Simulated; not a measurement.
# Bands by layer and vacuum level of bilayer T-MnCl2, part 2 of 4

How far below the vacuum do the levels of bilayer T-MnCl2 lie, and where along the normal do they sit?

DFT, r2SCAN, plane-wave PAW, default files, scalar-relativistic.

So far, gap on the k-mesh (eV): step 2 (the crystal that the slab is cut from) 2.87.

## Step 3: Relaxing the atoms

System of this step: MnCl2. The cell holds 6 atoms: 4 Cl and 2 Mn. Its edges and angles: a = 3.686 Å, b = 3.686 Å, c = 23.735 Å, α = 90.0°, β = 90.0°, γ = 120.0°. It derives from MnCl2. How the cell was made: sheets cut from a layered crystal; 2 sheets. Regions: L1, 1 atom (1 Cl); L2, 1 atom (1 Mn); L3, 1 atom (1 Cl); rest, 3 atoms (2 Cl and 1 Mn). Vacuum lies along c.

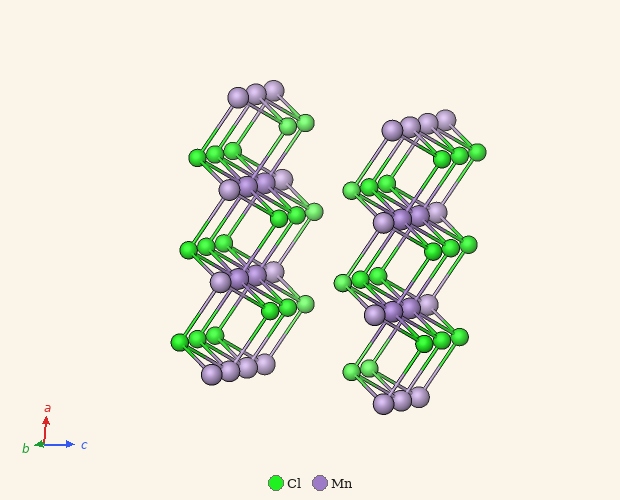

The cell of this step (chlorine green, manganese light purple). 2×2×1 cells are drawn. Some periodic images of atoms are drawn too.

Levels and vacuum steps follow bond lengths, so the atoms are relaxed first. A dispersion term is on, which sets the spacing of the sheets.

The input, input.yaml:

```yaml
crystal:
  lattice:
    - [3.686, 0.0, 0.0]
    - [-1.843, 3.192169638, 0.0]
    - [0.0, 0.0, 23.735]
  atoms:
    - { symbol: Cl, position: [0.0, 0.0, 0.684010954] }
    - { symbol: Mn, position: [0.333333333, 0.666666667, 0.62267397], spin: 4.0 }
    - { symbol: Cl, position: [0.666666667, 0.333333333, 0.561336985] }
    - { symbol: Cl, position: [0.333333333, 0.666666667, 0.438663015] }
    - { symbol: Mn, position: [0.666666667, 0.333333333, 0.37732603], spin: 4.0 }
    - { symbol: Cl, position: [0.0, 0.0, 0.315989046] }
magnetization:
  spin_polarized: true
kpoints:
  mp_grid: { grid: [6, 6, 1] }
scf:
  occupations: { method: fermi_dirac, width: 0.02 }
  n_extra_bands: 8
hamiltonian:
  xc: r2scan
  pseudopotentials: { kind: paw }
  dispersion: d3bj
output:
  forces: true
  write_potential: true
  volumetric_format: []
relax:
  f_tol: 0.03
  max_steps: 45
```

Launch:

```
$ dft run input.yaml --threads 4 --pin off --max-ram 12288MiB --backend cpu --events-out ev --progress --plain --runs-dir out
```

Numbers of over 12 decimals in the logs are rounded to 6 here.

The log of the run:

```text
Warning: the band count 37 (scf.n_extra_bands) hosts the net moment |M| = 8.0000 μB (N_el = 58) but caps the reachable moment at 2·n_bands − N_el = 16.0000 μB, below the 40 bands that the automatic rule leaves for it — a moment growing past the seed, or the majority channel's smearing tail, pins there with fewer empty majority states than that count leaves; raise or omit scf.n_extra_bands unless the cap is intended
Warning: the engine holds no damping parameters fitted to this dispersion correction and functional, so the run takes those fitted to r2scan beside the three-body term, which d3bj leaves out (hamiltonian.dispersion, under Limitations)
[...]
Crystal: 6 atoms, lattice volume = 279.274 Å³
Basis set: ecut = 500 eV, 7119 PW (Γ), exchange–correlation on 108×108×720 points (64 copies of the dense FFT grid, shifted against one another)
Bands: 37, of which v1, the nominal top of the filled ones, is band 29 counted from 1 (28 counted from 0)
Symmetry: 12 space group operations
[...]
k-points: 7 of 36
[...]
Starting moments: Σ|m| = 8 μB on 2 of 6 sites
[...]
iter 1 solved again at ethr=2.65e-3 eV; its pass at ethr=3.10e-3 eV (dr2=1.54e0 eV) is discarded
SCF iter   1: F=—  HF=-12150.527517 eV  |F-HF|=—  |Δ(HF+E_count)|=         —  Δρ=4.11e-2 (↑4.11e-2 ↓2.67e-2)  dr2=1.58e0  dr2_τ=3.76e-2  dr2_m=2.66e0  M=10.000 μB ∫|m|=10.000 μB  β_m=1.00  ethr=2.65e-3  ⟨swp⟩=2.0  Hψ=3252  notcnv=0
[...]
spin=Collinear: Resta preconditioning applied to the charge; magnetization (m = ρ↑ − ρ↓) channel mixes plain (no charge-response kernel on spin).
SCF iter   2: F=—  HF=-12150.341972 eV  |F-HF|=—  |Δ(HF+E_count)|=   1.86e-1  Δρ=8.50e-3 (↑7.66e-3 ↓8.50e-3)  dr2=6.39e-1  dr2_τ=1.32e-2  dr2_m=3.97e-3  M=10.000 μB ∫|m|=10.000 μB  β_m=1.00  ethr=2.65e-3  ⟨swp⟩=2.1  Hψ=1085  notcnv=0  κ⁻¹=1.0e0(r=1)
[...]
SCF iter  10: F=-12152.222378 eV  HF=-12152.222375 eV  |F-HF|=2.59e-6  |Δ(HF+E_count)|=   2.63e-5  Δρ=6.90e-6 (↑6.73e-6 ↓6.90e-6)  dr2=7.62e-7  dr2_τ=7.64e-9  dr2_m=6.26e-9  M=10.000 μB ∫|m|=10.003 μB  ethr=2.04e-8  ⟨swp⟩=8.4  Hψ=3930  notcnv=0
SCF 1 converged in 10 iterations: F = -12152.222378 eV  dr2 = 7.62e-7
[...]
relax step   1: F+E_penalty+E_count = -12152.22237792 eV  Δ(F+E_penalty+E_count) = +0.000e0 eV  max|allowed force component| = 5.527e-1 eV/Å  Δτ_max = 0.0000 Å  (10 SCF iters, dr2 threshold 2.25e-5 eV, accepted)
[...]
Starting moments: Σ|m| = 8 μB on 2 of 6 sites; this step starts from the density that it was given
[...]
SCF iter   8: F=-12152.278882 eV  HF=-12152.278881 eV  |F-HF|=1.15e-6  |Δ(HF+E_count)|=   9.70e-6  Δρ=1.52e-5 (↑1.42e-5 ↓1.52e-5)  dr2=1.42e-6  dr2_τ=3.34e-8  dr2_m=6.81e-8  M=10.000 μB ∫|m|=10.002 μB  ethr=1.47e-8  ⟨swp⟩=8.2  Hψ=3887  notcnv=0
SCF 2 converged in 8 iterations: F = -12152.278882 eV  dr2 = 1.42e-6
relax step   2: F+E_penalty+E_count = -12152.27888209 eV  Δ(F+E_penalty+E_count) = -5.650e-2 eV  max|allowed force component| = 2.711e-1 eV/Å  Δτ_max = 0.1922 Å  (8 SCF iters, dr2 threshold 1.91e-5 eV, accepted)
SCF iter   1: F=—  HF=-12152.029873 eV  |F-HF|=—  |Δ(HF+E_count)|=         —  Δρ=6.06e-3 (↑6.06e-3 ↓3.28e-3)  dr2=3.77e-2  dr2_τ=2.27e-1  dr2_m=4.73e-2  M=10.000 μB ∫|m|=10.002 μB  β_m=1.00  ethr=8.51e-4  ⟨swp⟩=4.5  Hψ=1761  notcnv=0  defer=21
[...]
SCF iter   8: F=-12152.298502 eV  HF=-12152.298502 eV  |F-HF|=3.44e-7  |Δ(HF+E_count)|=   2.89e-6  Δρ=8.30e-6 (↑8.30e-6 ↓7.72e-6)  dr2=4.06e-7  dr2_τ=7.79e-9  dr2_m=1.36e-8  M=10.000 μB ∫|m|=10.002 μB  ethr=4.76e-9  ⟨swp⟩=7.8  Hψ=3787  notcnv=0
SCF 3 converged in 8 iterations: F = -12152.298502 eV  dr2 = 4.06e-7
relax step   3: F+E_penalty+E_count = -12152.29850233 eV  Δ(F+E_penalty+E_count) = -1.962e-2 eV  max|allowed force component| = 2.433e-2 eV/Å  Δτ_max = 0.1036 Å  (8 SCF iters, dr2 threshold 4.59e-6 eV, accepted)
[...]
SCF iter   3: F=-12152.298502 eV  HF=-12152.298502 eV  |F-HF|=6.08e-8  |Δ(HF+E_count)|=   1.88e-7  Δρ=2.93e-6 (↑2.70e-6 ↓2.93e-6)  dr2=5.98e-8  dr2_τ=1.49e-9  dr2_m=8.01e-10  M=10.000 μB ∫|m|=10.002 μB  ethr=1.72e-10  ⟨swp⟩=6.9  Hψ=3366  notcnv=0
SCF 4 converged in 3 iterations: F = -12152.298502 eV  dr2 = 5.98e-8
relax step   4: F+E_penalty+E_count = -12152.29850242 eV  Δ(F+E_penalty+E_count) = -9.449e-8 eV  max|allowed force component| = 2.407e-2 eV/Å  Δτ_max = 0.0000 Å  (3 SCF iters, accepted)
NSCF: frozen V_eff on 7 k-points
the band table was solved once a step of the walk had ended and its energy, with any forces and stress, was formed, with the checks that follow a solve (2704 applications of the Hamiltonian). They found nothing against the state; the energy, forces and stress were not computed again (output.eigenvalues in the input reference)
[...]
SCF iter   2: F=-12152.298502 eV  HF=-12152.298502 eV  |F-HF|=3.60e-8  |Δ(HF+E_count)|=   3.19e-8  Δρ=2.09e-6 (↑2.02e-6 ↓2.09e-6)  dr2=3.43e-8  dr2_τ=6.14e-10  dr2_m=3.61e-11  M=10.000 μB ∫|m|=10.002 μB  ethr=9.75e-11  ⟨swp⟩=6.5  Hψ=3126  notcnv=0
SCF 5 converged in 2 iterations: F = -12152.298502 eV  dr2 = 3.43e-8
[...]
WARN: The output density's exchange-correlation potential varies sharply where the density is thin. Do not read a vacuum level from v_tot or v_xc, or from such a field of the output density. On a cell that repeats whose density bears no net charge and no dipole along the vacuum's axis use v_es (v_loc + v_h of the components); under efield.dipole_correction with no amplitude use v_es + v_field, which holds any externa [...]
an SCF from antiferromagnetic starting moments (0.00, -4.59, 0.00, 0.00, 4.59, 0.00 Bohr magnetons, atom by atom) was not made, so that it is not known whether that order lies lower: the deck asks for what bars it, or types moments that do (magnetization.spin_polarized, in the input reference, names some of the keys), or the run goes by scf.lower_state_search: light, the default, which as a rule tries one only behind [...]
SCF converged after 2 iterations
Stability not checked: this state was not tested for a lower state beside it, because the mixer in use, unlike msr1, does not test its closes by its own steps (another_mixer; see scf.mixing.algorithm and scf.lower_state_search)
Magnetization: 10.0000 μB (34.0000 up, 24.0000 down)
Absolute magnetization: 10.0019 μB (∫|ρ↑−ρ↓|, with the PAW one-centre terms)
[...]
Per-site moments (μB) at R_I (Å): [(0.099922, 1.046939), (4.458043, 1.045608), (0.100349, 1.045608), (0.100349, 1.045608), (4.458043, 1.045608), (0.099922, 1.046939)]
Free energy (F): -12152.298502 eV
[...]
Internal energy: -12152.298502 eV  (E = F + TS)
E sigma→0 (E₀):  -12152.298502 eV
Fermi energy:    0.080256 eV
[...]
--- Forces (eV/Å), atoms counted from 1 ---
  atom   1  Cl    -0.00000000     0.00000000     0.01516058
  atom   2  Mn    -0.00000000     0.00000000    -0.00049918
  atom   3  Cl     0.00000000    -0.00000000    -0.02402158
  atom   4  Cl     0.00000000     0.00000000     0.02402158
  atom   5  Mn     0.00000000    -0.00000000     0.00049918
  atom   6  Cl     0.00000000    -0.00000000    -0.01516058
  max |Σ_I F_I| component: 1.39e-17 eV/Å
--- Band table (eV; the first three rows and the last of 14) ---
  k-point 0 ↑: bands = [... 25 lower, -3.3255, -3.3255, -3.3092, -3.0960, -3.0216, -1.3710, -1.3710, -1.3411, ... 4 higher]
  k-point 1 ↑: bands = [... 25 lower, -3.2803, -3.0895, -3.0576, -2.9108, -2.8008, -1.8059, -1.7060, -1.4732, ... 4 higher]
  k-point 2 ↑: bands = [... 25 lower, -3.4543, -3.1750, -3.1553, -3.0410, -2.9670, -1.8613, -1.6415, -1.5149, ... 4 higher]
  k-point 6 ↓: bands = [... 25 lower, 2.2241, 2.4192, 2.4263, 2.4295, 2.4295, 3.0601, 3.1311, 3.1311, ... 4 higher]
--- Relaxed structure (4 steps of the walk, 4 accepted, 0 SCFs on fresh bases) ---
  F+E_penalty+E_count = -12152.29850242 eV   max|allowed force component| = 2.407e-2 eV/Å
  atoms:
    - { symbol: Cl, position: [-6.313801769940144e-19, 0, 0.681361] }
    - { symbol: Mn, position: [0.333333, 0.666667, 0.623092] }
    - { symbol: Cl, position: [0.666667, 0.333333, 0.565073] }
    - { symbol: Cl, position: [0.333333, 0.666667, 0.434927] }
    - { symbol: Mn, position: [0.666667, 0.333333, 0.376908] }
    - { symbol: Cl, position: [6.313801769939529e-19, 0, 0.318639] }
```

The job ended after 16 s (4 threads of Intel Xeon 6975P-C (Granite Rapids), shared host; peak memory 1.3 GiB).

The steps of the relaxation:

```
step  energy less that of the first step (eV)  largest force component (eV/Å)
   1                                   0.0000                          0.5527
   2                                  -0.0565                          0.2711
   3                                  -0.0761                          0.0243
   4                                  -0.0761                          0.0241
```

Forces are held to the 12 operations that the run works with; a distortion that breaks them can't arise in this run.

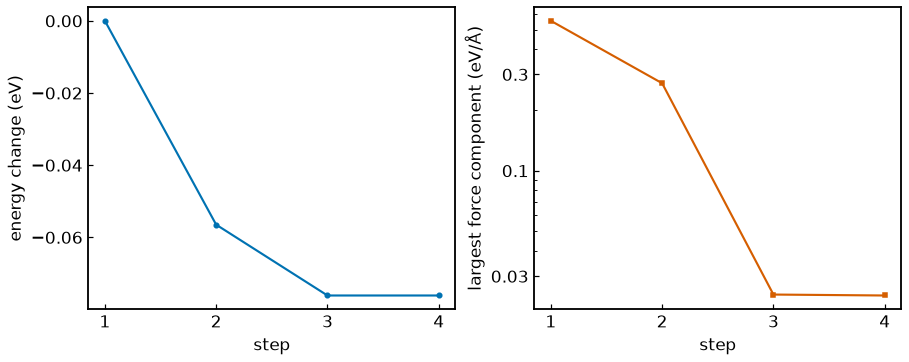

Energy and largest force along the relaxation.

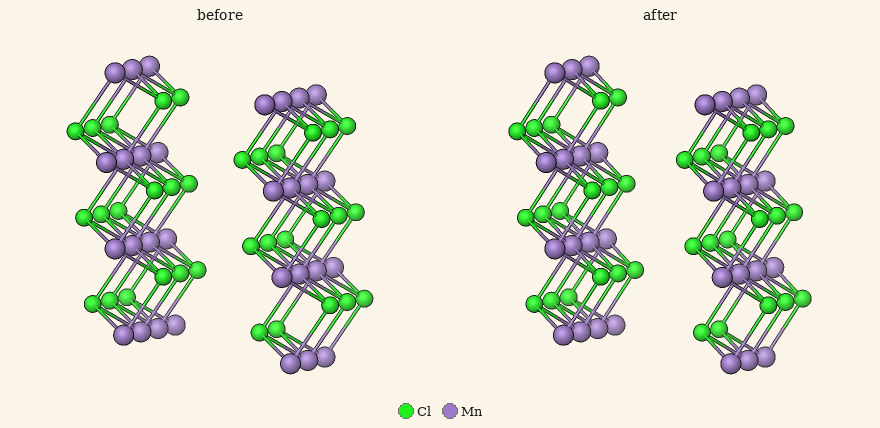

Before and after, at one scale.

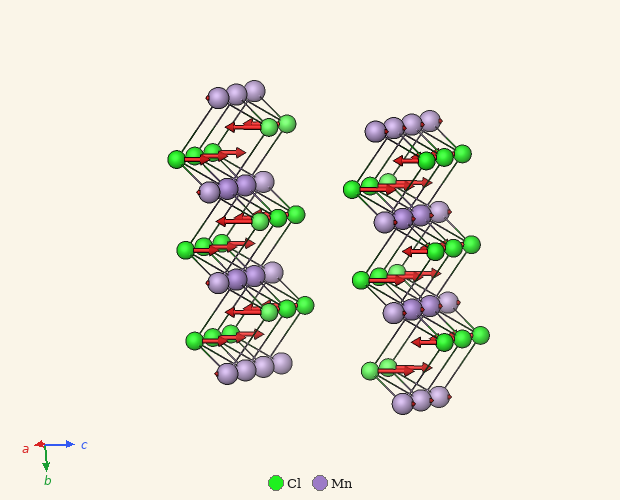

Displacements in the relaxation, exaggerated; the longest in the cell stands for 0.09 Å. 2×2×1 cells are drawn. Some periodic images of atoms are drawn too.

The atoms that moved most (Å):

```
atom     dx     dy      dz  length
 Cl3  0.000  0.000   0.089   0.089
 Cl4  0.000  0.000  -0.089   0.089
 Cl1  0.000  0.000  -0.063   0.063
 Cl6  0.000  0.000   0.063   0.063
 Mn2  0.000  0.000   0.010   0.010
 Mn5  0.000  0.000  -0.010   0.010
```

Final coordinates:

```xyz
6
Lattice="3.6860 0.0000 0.0000 -1.8430 3.1922 0.0000 0.0000 0.0000 23.7350" Properties=species:S:1:pos:R:3
Cl    0.0000    0.0000   16.1721
Mn    0.0000    2.1281   14.7891
Cl    1.8430    1.0641   13.4120
Cl    0.0000    2.1281   10.3230
Mn    1.8430    1.0641    8.9459
Cl    0.0000    0.0000    7.5629
```

This step gave:

```
free energy                                                         : -12152.2985 eV
Fermi energy                                                        : 0.08026 eV
magnetization                                                       : 10.00 μB
absolute magnetization                                              : 10.00 μB
site moments                                                        : 0.09992, 4.458, 0.1003, 0.1003, 4.458, 0.09992 μB
gap on the k-mesh                                                   : 2.846 eV
ionisation potential, upper face                                    : 6.845 eV
upper vacuum level less the lowest empty level (Kohn–Sham affinity) : 3.999 eV
ionisation potential, lower face                                    : 6.845 eV
```

The relaxation ends 13 meV an atom lower, with a largest force component of 0.024 eV/Å.

## Step 4: Bands by layer

The main run: bands along the zone's path, each state's share in the top and middle regions, the DOS and the planar potential.

The input, input.yaml:

```yaml
crystal:
  lattice:
    - [3.6859999998, 0.0, 0.0]
    - [-1.8429999999, 3.1921696382, 0.0]
    - [0.0, 0.0, 23.735]
  atoms:
    - { symbol: Cl, position: [0.0, 0.0, 0.6813614288] }
    - { symbol: Mn, position: [0.3333333333, 0.6666666667, 0.6230921631], spin: 4.0 }
    - { symbol: Cl, position: [0.6666666667, 0.3333333333, 0.5650726178] }
    - { symbol: Cl, position: [0.3333333333, 0.6666666667, 0.4349273822] }
    - { symbol: Mn, position: [0.6666666667, 0.3333333333, 0.3769078369], spin: 4.0 }
    - { symbol: Cl, position: [0.0, 0.0, 0.3186385712] }
magnetization:
  spin_polarized: true
kpoints:
  mp_grid: { grid: [12, 12, 1] }
scf:
  occupations: { method: fermi_dirac, width: 0.02 }
  n_extra_bands: 9
hamiltonian:
  xc: r2scan
  pseudopotentials: { kind: paw }
output:
  forces: true
  write_potential: true
  volumetric_format: []
  efg: { contact_densities: true }
  dos:
    projected: true
    de: 0.05
    e_range: [-30, 12]
    method: { smearing: { sigma: 0.12, scheme: gaussian } }
  eigenstates:
    kpoints:
      - [0.33333333, 0.33333333, 0.0]
      - [0.31666667, 0.31666667, 0.0]
      - [0.3, 0.3, 0.0]
      - [0.28333333, 0.28333333, 0.0]
      - [0.26666667, 0.26666667, 0.0]
      - [0.25, 0.25, 0.0]
      # [... 40 more points ...]
      - [0.36666667, 0.26666667, 0.0]
      - [0.35, 0.3, 0.0]
    e_range: [-8.0, 6.0]
    unfold:
      supercell_matrix: [[1, 0, 0], [0, 1, 0], [0, 0, 1]]
      layers:
        axis: 3
        edges: [0.150112, 0.405918, 0.41272, 0.58728, 0.594082, 0.849888]
```

The log of the run:

```text
[...]
Crystal: 6 atoms, lattice volume = 279.274 Å³
Basis set: ecut = 500 eV, 7119 PW (Γ), exchange–correlation on 108×108×720 points (64 copies of the dense FFT grid, shifted against one another)
Bands: 38, of which v1, the nominal top of the filled ones, is band 29 counted from 1 (28 counted from 0)
Symmetry: 12 space group operations
[...]
k-points: 19 of 144
[...]
Starting moments: Σ|m| = 8 μB on 2 of 6 sites
[...]
SCF iter  14: F=-12151.736640 eV  HF=-12151.736640 eV  |F-HF|=5.79e-9  |Δ(HF+E_count)|=   2.66e-8  Δρ=5.68e-7 (↑4.85e-7 ↓5.68e-7)  dr2=2.92e-9  dr2_τ=4.56e-11  dr2_m=8.20e-11  M=10.000 μB ∫|m|=10.002 μB  ethr=1.17e-11  ⟨swp⟩=7.5  Hψ=9206  notcnv=0
SCF 1 converged in 14 iterations: F = -12151.736640 eV  dr2 = 2.92e-9
[...]
SCF converged after 14 iterations
Magnetization: 10.0000 μB (34.0000 up, 24.0000 down)
Absolute magnetization: 10.0019 μB (∫|ρ↑−ρ↓|, with the PAW one-centre terms)
[...]
Per-site moments (μB) at R_I (Å): [(0.099919, 1.046939), (4.458024, 1.045608), (0.100344, 1.045608), (0.100344, 1.045608), (4.458024, 1.045608), (0.099919, 1.046939)]
Free energy (F): -12151.736640 eV
[...]
Internal energy: -12151.736640 eV  (E = F + TS)
E sigma→0 (E₀):  -12151.736640 eV
Fermi energy:    0.081945 eV
[...]
--- Forces (eV/Å), atoms counted from 1 ---
  atom   1  Cl    -0.00000000     0.00000000     0.03734553
  atom   2  Mn    -0.00000000     0.00000000     0.02436303
  atom   3  Cl    -0.00000000    -0.00000000    -0.01189571
  atom   4  Cl    -0.00000000     0.00000000     0.01189571
  atom   5  Mn     0.00000000    -0.00000000    -0.02436303
  atom   6  Cl    -0.00000000    -0.00000000    -0.03734553
  max |Σ_I F_I| component: 3.24e-17 eV/Å
[...]
atom   1  Cl V_zz =    -2.301960   η = 0.0000   by run symmetry: allowed
[...]
atom   2  Mn V_zz =    +0.890506   η = 0.0000   by run symmetry: allowed
[...]
atom   3  Cl V_zz =    -2.435313   η = 0.0000   by run symmetry: allowed
[...]
atom   4  Cl V_zz =    -2.435313   η = 0.0000   by run symmetry: allowed
[...]
atom   5  Mn V_zz =    +0.890506   η = 0.0000   by run symmetry: allowed
[...]
atom   6  Cl V_zz =    -2.301960   η = 0.0000   by run symmetry: allowed
[...]
--- Band table (eV; the first three rows and the last of 38) ---
  k-point 0 ↑: bands = [... 25 lower, -3.3257, -3.3257, -3.3093, -3.0960, -3.0216, -1.3711, -1.3711, -1.3412, ... 5 higher]
  k-point 1 ↑: bands = [... 25 lower, -3.2757, -3.2239, -3.1894, -2.9757, -2.8802, -1.5050, -1.4859, -1.4047, ... 5 higher]
  k-point 2 ↑: bands = [... 25 lower, -3.2805, -3.0896, -3.0577, -2.9108, -2.8009, -1.8060, -1.7061, -1.4732, ... 5 higher]
  k-point 18 ↓: bands = [... 25 lower, 2.2241, 2.4192, 2.4263, 2.4295, 2.4295, 3.0601, 3.1310, 3.1310, ... 5 higher]
```

The job ended after 20 s (4 threads; peak memory 1.5 GiB).

Numbers from this step:

| Property | Result |
| --- | --- |
| free energy | -12151.7366 eV |
| Fermi energy | 0.08195 eV |
| share of occupied states in no projected shell | 0.0064 of the occupied states in the window |

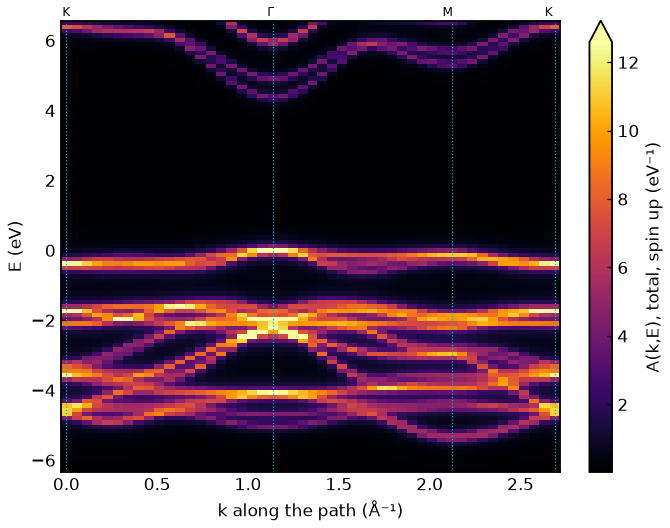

A(k,E), total, spin up over k along the path and E. Zero: valence-band maximum.

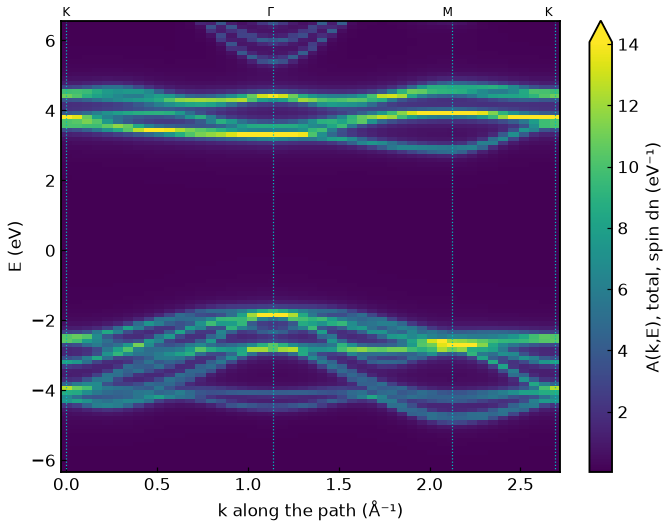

A(k,E), total, spin dn over k along the path and E. Zero: valence-band maximum.

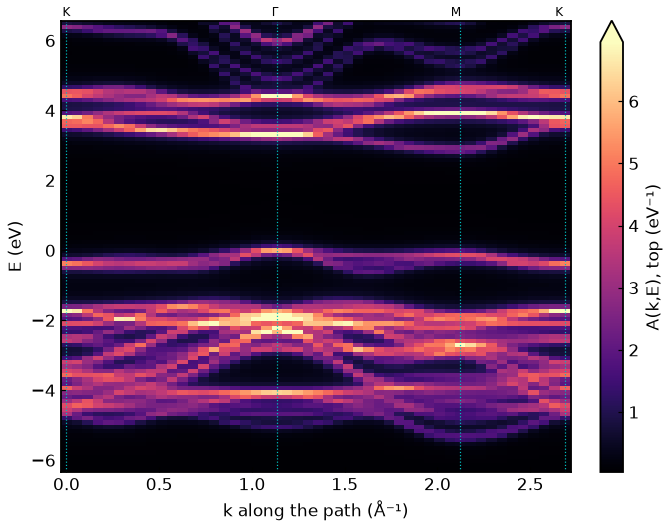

A(k,E), top over k along the path and E. Zero: valence-band maximum.

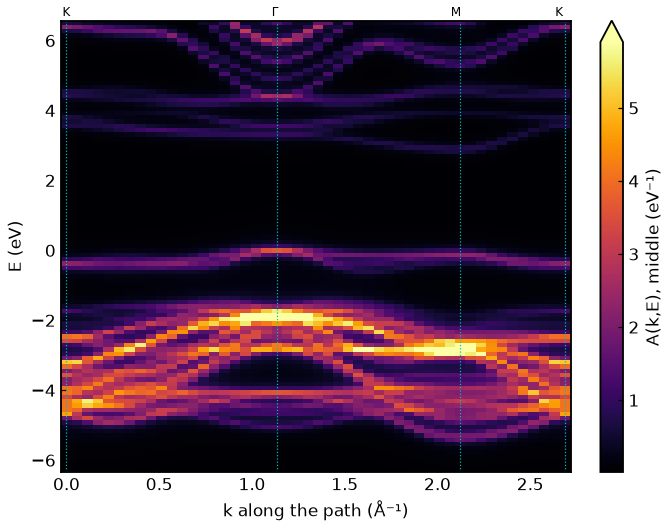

A(k,E), middle over k along the path and E. Zero: valence-band maximum.

(Continued in part 3 of 4.)

[Logs are printed without paths, hosts, clocks, repeated set-up lines and the standing remarks that a program may print on its own settings, such as how far it seeks lower states.]

[Hosts, paths, dates, database ids (printed as entryN), source tags and the programs' standing remarks are cut or masked in the printed files.]

[Maps of the electrostatic potential energy from the program leave out the sawtooth potential of an applied field or a dipole correction, so their vacuum need not be flat; work functions include it.]
